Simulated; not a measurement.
## BSiH5O2: geometry relaxation

BSiH5O2, computed with RKS PBE0-D4/def2-TZVP.

Figures and captions count atoms from 1; the log counts them from 0 in places.

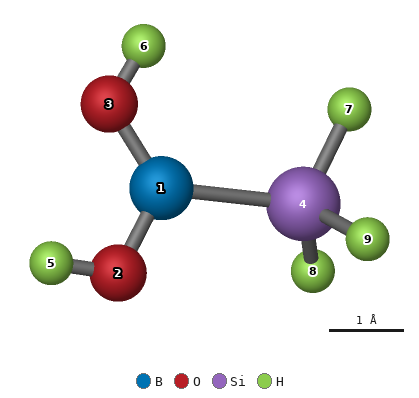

*The structure as given in the input (ball-and-stick view, seen at a tilt; atoms are numbered from 1 in the order of the input).*

Results in brief

| quantity | value |
| --- | --- |
| outcome | converged |
| total energy | −12725.6381 eV |
| mean-field energy | −12725.5155 eV |
| dispersion energy | −0.1225 eV |
| SCF solution under orbital rotations | stable |
| largest force (length of the vector) at the end | 0.005 eV/Å |
| dipole moment | 1.59 D |
| hardware | 8 threads of Arm Neoverse V1, 23 GiB of memory available, shared host |
| wall time | 6.5 s (CPU time 42 s) |
| peak memory | 0.58 GiB |

Input file
```yaml
crystal:
  periodic: [false, false, false]
  atoms:
    - {symbol: B, position_ang: [-0.833177, 0.610711, 0.102436]}
    - {symbol: O, position_ang: [-2.162362, 0.741264, 0.354374]}
    - {symbol: O, position_ang: [-0.101002, 1.717657, -0.160746]}
    - {symbol: Si, position_ang: [-0.156838, -1.315666, 0.173778]}
    - {symbol: H, position_ang: [-2.450485, 1.660965, 0.315767]}
    - {symbol: H, position_ang: [0.837545, 1.566872, -0.332325]}
    - {symbol: H, position_ang: [1.312957, -1.444637, -0.140005]}
    - {symbol: H, position_ang: [-0.834599, -2.187832, -0.820604]}
    - {symbol: H, position_ang: [-0.310160, -1.915201, 1.525218]}
basis:
  gaussian: {orbitals: def2-TZVP}
hamiltonian: {xc: pbe0, dispersion: d4}
relax: {f_tol: 0.005, max_steps: 200}
```

Run as:
```bash
dft run in.yaml --threads 8 --pin off --events-out ev --progress --plain --max-ram 19148MiB
```

Output
```
Functional definition: PBE0
  name "PBE0"
  cite "Adamo & Barone, J. Chem. Phys. 110, 6158 (1999) doi:10.1063/1.478522"
  cite "Perdew, Burke & Ernzerhof, Phys. Rev. Lett. 77, 3865 (1996) doi:10.1103/PhysRevLett.77.3865"
  parent pbe
  parameter a = 0.25
  parameter kappa = 0.804
  parameter beta = 0.06672455060314922
  exchange = (1 - a)*pbe_x(kappa = kappa, mu = beta*pi^2/3) + a*exact_x
  correlation = pbe_c(beta = beta)
959 factors; their error is unknown
mean field evaluation 1: about -12718.8982 eV, gradient 6.4e1 eV
mean field evaluation 2: about -12711.0606 eV, gradient 9.3e1 eV
mean field evaluation 4: about -12725.4373 eV, gradient 2.1e0 eV
mean field evaluation 8: about -12725.4468 eV, gradient 5.4e-2 eV
mean field evaluation 16: about -12725.4892 eV, gradient 6.1e-5 eV
mean field -12725.48919772 eV, -467.6531023698 hartree, gradient 6.1e-5 eV, S^2 0.000000; 0 other end points of the search recorded, 0 dependent functions left out
the calculation of the forces begins
reference -12725.48922981 eV, -467.6531035491 hartree; 20, 20 occupied and 140, 140 virtual orbitals, 959 factors
relax step   1: F+E_penalty+E_count = -12725.61144133 eV  Δ(F+E_penalty+E_count) = +0.000e0 eV  max|allowed force component| = 6.349e-1 eV/Å  Δτ_max = 0.0000 Å  (26 SCF iters, accepted)
these checks for a lower state are left out or cut short: starts, cluster_reference, orbital_swaps, neighbouring_geometries, increment
959 factors; their error is unknown
mean field -12725.50993466 eV, -467.6538644382 hartree, gradient 1.5e-5 eV, S^2 0.000000; 0 other end points of the search recorded, 0 dependent functions left out
the calculation of the forces begins
reference -12725.50996659 eV, -467.6538656118 hartree; 20, 20 occupied and 140, 140 virtual orbitals, 959 factors
relax step   2: F+E_penalty+E_count = -12725.63250652 eV  Δ(F+E_penalty+E_count) = -2.107e-2 eV  max|allowed force component| = 3.421e-1 eV/Å  Δτ_max = 0.0705 Å  (31 SCF iters, accepted)
these checks for a lower state are left out or cut short: starts, cluster_reference, orbital_swaps, neighbouring_geometries, increment
959 factors; their error is unknown
mean field -12725.51376646 eV, -467.6540052545 hartree, gradient 1.6e-5 eV, S^2 0.000000; 0 other end points of the search recorded, 0 dependent functions left out
the calculation of the forces begins
reference -12725.51379839 eV, -467.6540064277 hartree; 20, 20 occupied and 140, 140 virtual orbitals, 959 factors
relax step   3: F+E_penalty+E_count = -12725.63625768 eV  Δ(F+E_penalty+E_count) = -3.751e-3 eV  max|allowed force component| = 1.182e-1 eV/Å  Δτ_max = 0.0150 Å  (31 SCF iters, accepted)
these checks for a lower state are left out or cut short: starts, cluster_reference, orbital_swaps, neighbouring_geometries, increment
959 factors; their error is unknown
mean field evaluation 32: about -12725.4730 eV, gradient 2.8e-3 eV
mean field -12725.51505926 eV, -467.6540527639 hartree, gradient 1.6e-5 eV, S^2 0.000000; 0 other end points of the search recorded, 0 dependent functions left out
the calculation of the forces begins
reference -12725.51509116 eV, -467.6540539361 hartree; 20, 20 occupied and 140, 140 virtual orbitals, 959 factors
relax step   4: F+E_penalty+E_count = -12725.63753956 eV  Δ(F+E_penalty+E_count) = -1.282e-3 eV  max|allowed force component| = 3.917e-2 eV/Å  Δτ_max = 0.0179 Å  (31 SCF iters, accepted)
these checks for a lower state are left out or cut short: starts, cluster_reference, orbital_swaps, neighbouring_geometries, increment
959 factors; their error is unknown
mean field -12725.51532895 eV, -467.6540626748 hartree, gradient 1.7e-5 eV, S^2 0.000000; 0 other end points of the search recorded, 0 dependent functions left out
the calculation of the forces begins
reference -12725.51536083 eV, -467.6540638462 hartree; 20, 20 occupied and 140, 140 virtual orbitals, 959 factors
relax step   5: F+E_penalty+E_count = -12725.63783203 eV  Δ(F+E_penalty+E_count) = -2.925e-4 eV  max|allowed force component| = 6.414e-2 eV/Å  Δτ_max = 0.0180 Å  (31 SCF iters, accepted)
these checks for a lower state are left out or cut short: starts, cluster_reference, orbital_swaps, neighbouring_geometries, increment
959 factors; their error is unknown
mean field -12725.51551333 eV, -467.6540694507 hartree, gradient 1.7e-5 eV, S^2 0.000000; 0 other end points of the search recorded, 0 dependent functions left out
the calculation of the forces begins
reference -12725.51554520 eV, -467.6540706219 hartree; 20, 20 occupied and 140, 140 virtual orbitals, 959 factors
relax step   6: F+E_penalty+E_count = -12725.63804802 eV  Δ(F+E_penalty+E_count) = -2.160e-4 eV  max|allowed force component| = 3.914e-3 eV/Å  Δτ_max = 0.0065 Å  (32 SCF iters, accepted)
959 factors; their error is unknown
mean field evaluation 64: about -12725.5155 eV, gradient 1.3e-2 eV
```

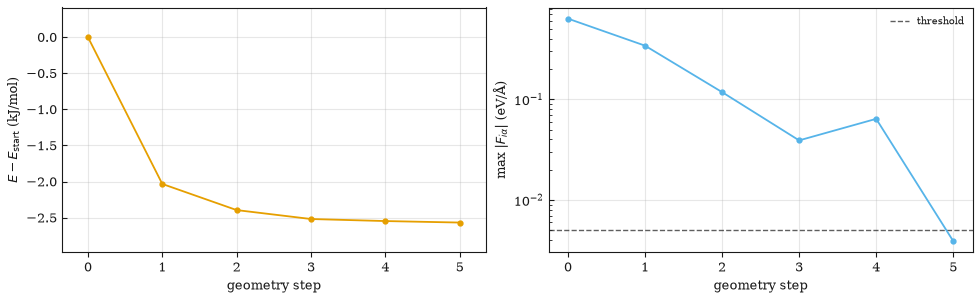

*Progress of the relaxation, step by step (the first geometry is step 0 here and step 1 in the log).*

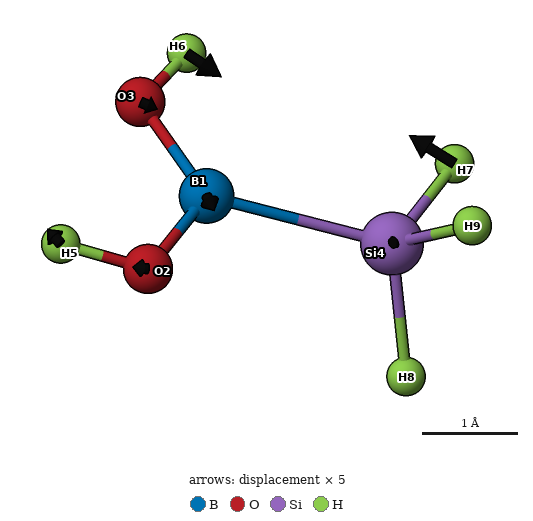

*The starting structure with the displacements as black arrows, magnified 5 times (ball-and-stick view, seen at a tilt). The two geometries are laid on each other by the best rigid fit.*

H7 moves most after the best rigid fit: 0.11 Å. Largest moves by element: H 0.11 Å, B 0.04 Å, O 0.04 Å, Si 0.02 Å. Among the contacts that change: Si4–H7 1.508 → 1.493 Å, B1–O3 1.353 → 1.366 Å, O3–H6 0.966 → 0.959 Å, B1–Si4 2.043 → 2.036 Å. Among the angles that change: O2–B1–Si4 114.1° → 118.2°, B1–Si4–H7 113.3° → 110.2°, H7–Si4–H8 104.8° → 107.8°. After 5 geometry steps the energy has fallen by 2.57 kJ/mol. Largest force component: 0.63 eV/Å at the start, 0.0039 eV/Å at the end. (Atoms are counted from 1 in the order of the input.)

```
mean field -12725.51551333 eV, -467.6540694507 hartree, gradient 8.2e-5 eV, S^2 0.000000; 1 other end points of the search recorded, 0 dependent functions left out
the calculation of the forces begins
reference -12725.51554520 eV, -467.6540706219 hartree; 20, 20 occupied and 140, 140 virtual orbitals, 959 factors
Total energy: -12725.63807989 eV, -467.6585736887 hartree
Atom 0 at    -0.861512     0.579751     0.111840 Å, force     0.003567    -0.000299    -0.000079 eV/Å
Atom 1 at    -2.181749     0.772758     0.357478 Å, force    -0.003914     0.002118     0.000926 eV/Å
Atom 2 at    -0.094098     1.677056    -0.159598 Å, force    -0.000811     0.003767    -0.000594 eV/Å
Atom 3 at    -0.139352    -1.322761     0.170755 Å, force    -0.000831    -0.000320     0.000316 eV/Å
Atom 4 at    -2.431905     1.702915     0.309359 Å, force     0.000942    -0.000773    -0.000227 eV/Å
Atom 5 at     0.828571     1.475977    -0.325151 Å, force    -0.001371    -0.002557     0.000286 eV/Å
Atom 6 at     1.318935    -1.330980    -0.149420 Å, force     0.002393    -0.000617    -0.000254 eV/Å
Atom 7 at    -0.827036    -2.196048    -0.818543 Å, force     0.000115    -0.000799    -0.000980 eV/Å
Atom 8 at    -0.309977    -1.924535     1.521172 Å, force    -0.000090    -0.000519     0.000606 eV/Å
Dipole moment:     0.189769     0.262466    -0.066668 e Å
```

Trajectory as extended XYZ (Å, eV, eV/Å), 6 frames, from step=1 to step=6
```
9
Properties=species:S:1:pos:R:3:forces:R:3 step=1 energy=-12725.61144
B    -0.8332    0.6107    0.1024   -0.2072  -0.6349   0.1114
O    -2.1624    0.7413    0.3544    0.0673   0.1988  -0.0345
O    -0.1010    1.7177   -0.1607    0.5177   0.3326  -0.1385
Si   -0.1568   -1.3157    0.1738    0.5592  -0.1070  -0.1151
H    -2.4505    1.6610    0.3158   -0.0488   0.0140   0.0077
H     0.8375    1.5669   -0.3323   -0.4056  -0.0231   0.0823
H     1.3130   -1.4446   -0.1400   -0.2075   0.1708   0.0299
H    -0.8346   -2.1878   -0.8206   -0.1416   0.0231   0.0152
H    -0.3102   -1.9152    1.5252   -0.1336   0.0256   0.0417
9
Properties=species:S:1:pos:R:3:forces:R:3 step=2 energy=-12725.63251
B    -0.8384    0.5869    0.1066   -0.1329  -0.3421   0.0590
O    -2.1658    0.7419    0.3554    0.0656   0.1030  -0.0227
O    -0.0954    1.6920   -0.1592    0.1724   0.2855  -0.0634
Si   -0.1300   -1.3237    0.1685    0.0461   0.0533  -0.0150
H    -2.4423    1.6654    0.3133   -0.0025  -0.0170   0.0025
H     0.8352    1.5280   -0.3285   -0.1039  -0.0461   0.0251
H     1.3348   -1.3786   -0.1511   -0.1335  -0.0067   0.0303
H    -0.8594   -2.1745   -0.8118    0.0468  -0.0140  -0.0011
H    -0.3367   -1.9032    1.5246    0.0418  -0.0159  -0.0147
9
Properties=species:S:1:pos:R:3:forces:R:3 step=3 energy=-12725.63626
B    -0.8454    0.5837    0.1075   -0.0496  -0.1118   0.0282
O    -2.1703    0.7527    0.3553    0.0415   0.0403  -0.0142
O    -0.0956    1.6907   -0.1588   -0.0106   0.1182  -0.0127
Si   -0.1321   -1.3237    0.1691   -0.0432   0.0151   0.0055
H    -2.4388    1.6781    0.3120    0.0074  -0.0084  -0.0005
H     0.8315    1.5181   -0.3273    0.0136  -0.0499   0.0022
H     1.3250   -1.3714   -0.1492    0.0034   0.0092  -0.0016
H    -0.8471   -2.1829   -0.8139    0.0203  -0.0071  -0.0005
H    -0.3253   -1.9112    1.5233    0.0172  -0.0056  -0.0066
9
Properties=species:S:1:pos:R:3:forces:R:3 step=4 energy=-12725.63754
B    -0.8530    0.5807    0.1118    0.0064   0.0224  -0.0233
O    -2.1751    0.7637    0.3559   -0.0122  -0.0054   0.0091
O    -0.0960    1.6855   -0.1592   -0.0392   0.0103   0.0130
Si   -0.1360   -1.3238    0.1697   -0.0340  -0.0056   0.0153
H    -2.4347    1.6913    0.3089    0.0104   0.0010  -0.0019
H     0.8290    1.5004   -0.3254    0.0302  -0.0303  -0.0033
H     1.3200   -1.3543   -0.1499    0.0307   0.0104  -0.0075
H    -0.8365   -2.1910   -0.8162    0.0037   0.0013   0.0011
H    -0.3158   -1.9185    1.5224    0.0040  -0.0041  -0.0024
9
Properties=species:S:1:pos:R:3:forces:R:3 step=5 energy=-12725.63783
B    -0.8608    0.5785    0.1072    0.0232   0.0641   0.0381
O    -2.1803    0.7719    0.3556   -0.0220  -0.0241  -0.0069
O    -0.0949    1.6797   -0.1573   -0.0182  -0.0295  -0.0101
Si   -0.1388   -1.3233    0.1709   -0.0124  -0.0131  -0.0137
H    -2.4317    1.7017    0.3109    0.0086   0.0037  -0.0026
H     0.8281    1.4824   -0.3247    0.0085  -0.0076  -0.0005
H     1.3185   -1.3368   -0.1493    0.0158   0.0045  -0.0043
H    -0.8290   -2.1959   -0.8174    0.0013  -0.0050   0.0009
H    -0.3094   -1.9240    1.5220   -0.0047   0.0070  -0.0010
9
Properties=species:S:1:pos:R:3:forces:R:3 step=6 energy=-12725.63805
B    -0.8615    0.5798    0.1118    0.0036  -0.0003  -0.0001
O    -2.1817    0.7728    0.3575   -0.0039   0.0021   0.0009
O    -0.0941    1.6771   -0.1596   -0.0008   0.0038  -0.0006
Si   -0.1394   -1.3228    0.1708   -0.0008  -0.0003   0.0003
H    -2.4319    1.7029    0.3094    0.0009  -0.0008  -0.0002
H     0.8286    1.4760   -0.3252   -0.0014  -0.0026   0.0003
H     1.3189   -1.3310   -0.1494    0.0024  -0.0006  -0.0003
H    -0.8270   -2.1960   -0.8185    0.0001  -0.0008  -0.0010
H    -0.3100   -1.9245    1.5212   -0.0001  -0.0005   0.0006
```
